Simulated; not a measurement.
# How the atoms sit in TaN

TaN (space group P6̄m2, No. 187), with a = 2.924 Å and c = 2.871 Å. Cell and atoms were relaxed with PBEsol.

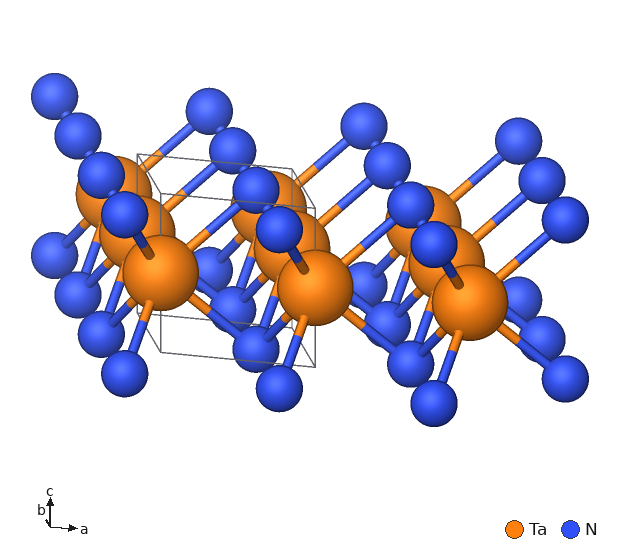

The frame is the conventional cell. Atoms beyond the cell are drawn where they complete the neighbours of those inside.

Each Ta has six N neighbours, 2.22 Å away, at the corners of a trigonal prism. The TaN₆ trigonal prisms share faces, edges and corners with one another. Each N is bound to six Ta. The bonds link all atoms into one three-dimensional net.

With 1 formula unit in a cell of 21.3 Å³ the density is 15.23 g/cm³.

Measured cost: 21 s on 4 threads of Intel Xeon at 2.50GHz (Skylake/Cascade Lake), shared host (cell relaxation, PBEsol, TaN, 2 atoms, k-mesh 18×18×16, cutoff 420 eV).
